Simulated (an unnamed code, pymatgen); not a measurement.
# Which functional gets the lattice constants of SiC right?

SiC in the hexagonal space group P6₃mc, a = 3.081 Å and c = 15.125 Å, as measured (doi:10.2138/am.2007.2346). The cell and the atoms were relaxed at zero pressure with three functionals in the unnamed code.

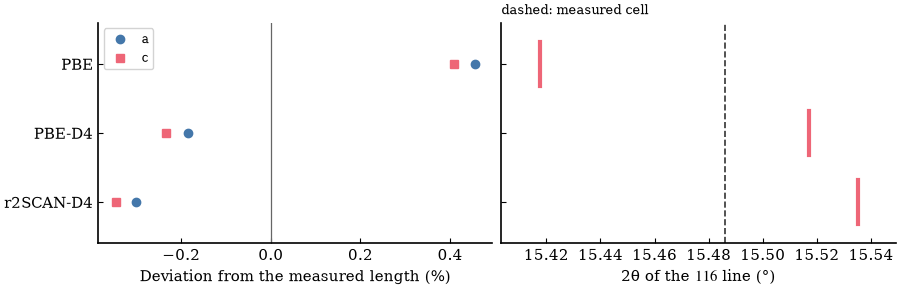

PBE-D4 comes closest to the measured volume (−0.6 %); r2SCAN-D4 gives the smallest cell (−0.9 %) and PBE the largest (+1.3 %). The dispersion correction in PBE-D4 makes the cell's volume 1.9 % smaller than with PBE alone. In a powder pattern that matters: with X-rays of 0.3542 Å the (116) line stands at 15.49° for the measured cell and between 15.42° and 15.54° for the computed ones. The computed cells leave out thermal expansion and zero-point motion, which usually make a real cell slightly larger; the temperature of the measurement isn't recorded.

```
functional  a (Å)   c (Å)  volume (%)
  measured  3.081  15.125            
 r2SCAN-D4  3.072  15.073        −0.9
    PBE-D4  3.075  15.089        −0.6
       PBE  3.095  15.187        +1.3
```

Wall times of the underlying runs (SiC), all on 4 threads of AMD EPYC 9R45 (Zen 5), shared host:

| program | run | level | atoms | k-mesh | cutoff | wall time |
| --- | --- | --- | --- | --- | --- | --- |
| pymatgen | X-ray powder pattern | – | – | – | – | 1.4 s |
| unnamed code | cell relaxation | PBE | 12 | 12×12×3 | 420 eV | 12 s |
| unnamed code | cell relaxation | PBE-D4 | 12 | 12×12×3 | 420 eV | 6.5 s |
| unnamed code | cell relaxation | r2SCAN-D4 | 12 | 12×12×3 | 500 eV | 11 s |
